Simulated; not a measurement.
# Heat capacity of PbSe from its phonons

Clausthalite (PbSe, space group Fm3̄m, No. 225), with a = 6.178 Å. The phonons behind the curve were computed with r²SCAN from displaced atoms in supercells that cover a 6 × 6 × 6 mesh of wavevectors (a plane-wave cutoff of 500 eV and 6 × 6 × 6 k-points for the unit cell), at the computed lattice constants.

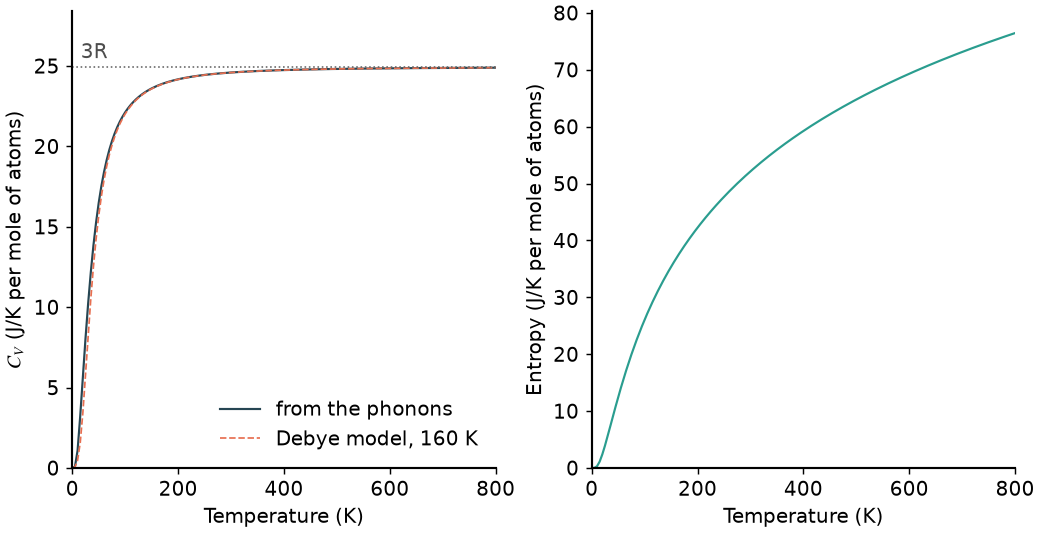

At 300 K the heat capacity is 24.6 J/K per mole of atoms, 99 % of the classical 3R = 24.9. It passes half of the classical value at 36 K. The highest phonon frequency is 152 cm⁻¹, which corresponds to 219 K: far below that temperature the stiffest modes are hardly excited. The dashed line is a Debye model with 160 K, taken from the second moment of the spectrum. It departs most near 25 K, where it is 2.3 J/K lower than the sum over the computed modes. The vibrational entropy at 300 K is 52.1 J/K per mole of atoms. All of this is harmonic, at constant volume.

The lowest polar modes of PbSe at the zone centre depend strongly on volume, functional and k-points, so their values here are no measure of the real ones.

Run time: 2.7 min on 1 × NVIDIA GB200 with 18 threads of Arm Neoverse V2, shared host (finite-displacement phonons and thermal conductivity, r2SCAN, PbSe, 2 atoms in the unit cell, k-mesh 6×6×6, cutoff 500 eV, q-mesh 6×6×6, third-order supercell 3×3×3, dense mesh 17×17×17).
